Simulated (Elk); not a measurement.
# How CaO absorbs light

Lime (CaO) in the cubic space group Fm3̄m, a = 4.813 Å. The response was computed with PBEsol in Elk, for independent particles, on a mesh of 17 × 17 × 17 k-points, with Lorentzian lines of 0.20 eV full width, widened afterwards by a Gaussian of 0.40 eV to dampen the ripples of the k-mesh. The curve follows from the dielectric function.

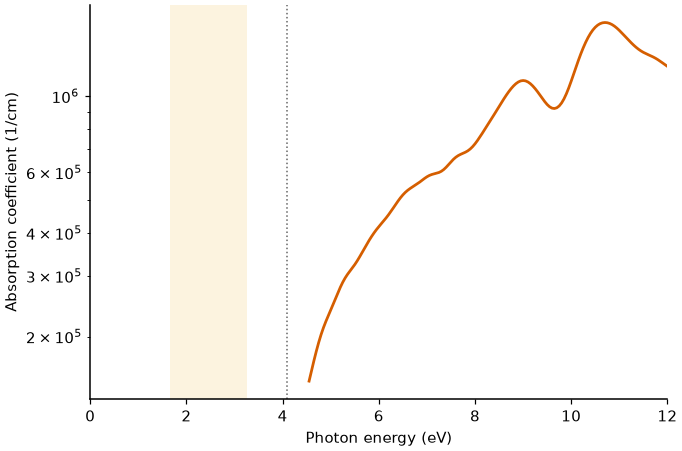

The dotted line marks the smallest vertical gap on the mesh, 4.08 eV. The absorption curve is drawn from 4.5 eV on, since nearer the gap the width of the lines shapes it. At 5.5 eV the coefficient is 320000 per cm, so the intensity falls to 1/e within 30.9 nm. Visible light is shaded. All of it lies below the calculated gap, so a perfect crystal would be colourless at this level.

Small bumps, above all near the onset, can be left over from the k-mesh. The attraction between electron and hole is left out; with a gap this wide it binds excitons that shape the first part of a measured spectrum. Local fields are left out too. The smallest gap of all, 3.68 eV on the mesh, is indirect; the weak absorption that sets in there needs phonons and is missing here. PBEsol as a rule gives too small gaps, so direct absorption probably starts at a higher energy in the real crystal.

Wall times in the study that this comes from, which may hold more runs than are used here (Elk, PBEsol, LAPW, CaO, 2 atoms, k-mesh 17×17×17), all on 4 threads of Arm Neoverse V2, shared host:

| run | wall time |
| --- | --- |
| SCF | 11 s |
| independent-particle spectrum | 8.9 s |

Each time is that of one step. Some steps read the files of earlier runs, which need not all be listed here.
